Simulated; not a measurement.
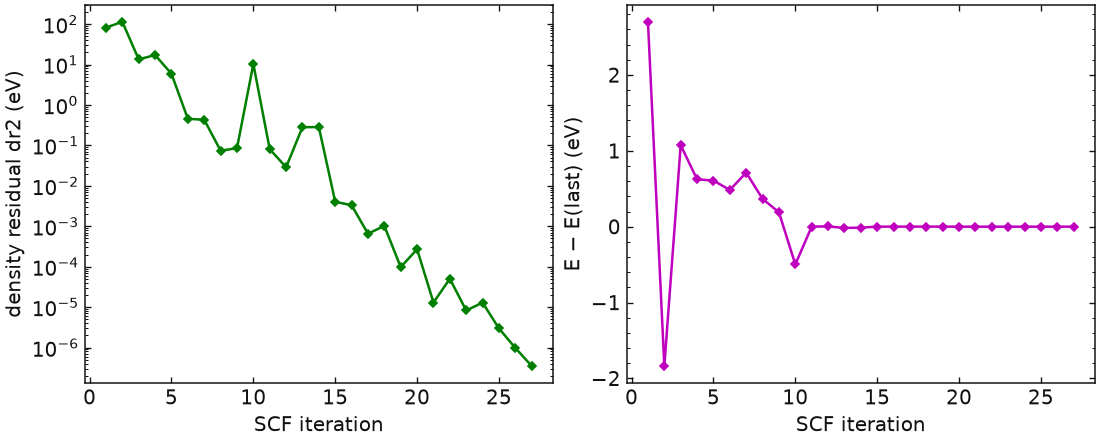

The plot shows the SCF iterations of a calculation: density residual dr2, Harris–Foulkes energy less its last value. dr2 is the charge part; the magnetisation has a residual of its own.

Program: an electronic-structure code.

```
crystal:
  lattice:
    - [0.0, 7.8875166054, 0.0]
    - [-7.8875166054, 0.0, 0.0]
    - [3.9437583027, -3.9437583027, 6.9474243535]
  atoms:
    - { symbol: Co, position: [-0.0071518512, 0.4946003953, -0.0031523776], spin: 0.47 }
    - { symbol: Co, position: [0.4994553079, 0.5075812166, 0.0020358468], spin: 0.47 }
    - { symbol: Co, position: [0.002830585, 0.0024547782, 0.0022650636], spin: 0.47 }
    - { symbol: Co, position: [0.499389959, 0.0021076053, -0.0018893056], spin: 0.47 }
    - { symbol: Co, position: [0.2510679477, 0.256785762, 0.007161006], spin: 0.47 }
    - { symbol: Co, position: [0.7514062245, 0.2485953897, -0.001050465], spin: 0.47 }
    - { symbol: Co, position: [0.248202235, 0.7488263769, -0.0022644539], spin: 0.47 }
    - { symbol: Co, position: [0.7498838543, 0.7473998943, -0.0029706069], spin: 0.47 }
    - { symbol: Gd, position: [0.4050733873, 0.1513176975, 0.3083887224], spin: 7.0 }
    - { symbol: Lu, position: [0.9054663381, 0.1586675921, 0.3109776273] }
    - { symbol: Gd, position: [0.4062579361, 0.6542936692, 0.3099174634], spin: 7.0 }
    - { symbol: Gd, position: [0.9112402849, 0.6549460071, 0.3072276394], spin: 7.0 }
    - { symbol: Lu, position: [0.3460314788, 0.5949697607, 0.6865082128] }
    - { symbol: Gd, position: [0.8488354054, 0.5936344003, 0.6927705474], spin: 7.0 }
    - { symbol: La, position: [0.3458075609, 0.0978393177, 0.692607287] }
    - { symbol: La, position: [0.8426102194, 0.0953635568, 0.6878459067] }
    - { symbol: Si, position: [0.6739523924, 0.9250089746, 0.8430013914] }
    - { symbol: Si, position: [0.1759863837, 0.9234696154, 0.8474591139] }
    - { symbol: Si, position: [0.6763617807, 0.4241711317, 0.8444877622] }
    - { symbol: Si, position: [0.174157534, 0.416756617, 0.8396396692] }
    - { symbol: Si, position: [0.5806817766, 0.3225448395, 0.1570969847] }
    - { symbol: Si, position: [0.077806652, 0.3216647388, 0.1520312562] }
    - { symbol: Si, position: [0.581650837, 0.8350110479, 0.1597035335] }
    - { symbol: Si, position: [0.0776781461, 0.8292009191, 0.1583519454] }
basis:
  ecutwfc: 420
kpoints:
  mp_grid: { grid: [4, 4, 4] }
hamiltonian:
  xc: pbe
scf:
  occupations: { method: gaussian, width: 0.05 }
  lower_state_search: "off"
output:
  forces: true
  stress: true
  eigenvalues: true
  populations: true
  hubbard: { sites: [{ species: Gd, l: f }] }
  write_density: true
  write_potential: true
  elf: true
  volumetric_format: npy
magnetization:
  spin_polarized: true
relax:
  adjacent_minimum: "off"
  f_tol: 0.03
  max_steps: 45
  cell: { stress_tol: 0.2 }
```

Command:
```bash
dft run input.yaml --threads 8 --pin off --max-ram 14336MiB --backend cpu --events-out ev --progress --plain --runs-dir out
```

### How did this run end?

It did not finish: the time limit cut it off after 27 iterations. The residual is still falling at the last step (down to 4 × 10⁻⁷). The program keeps the magnetisation out of the quasi-Newton mixer until iteration 8 and then restarts the mixer with it.

A run of the PBE cell relaxation behind this (24 atoms in its input) was stopped at its time limit after 5.5 min of wall time on 8 threads of Arm Neoverse V1, with a peak memory of 6.5 GiB. The host was shared with other jobs. The program was a development build.
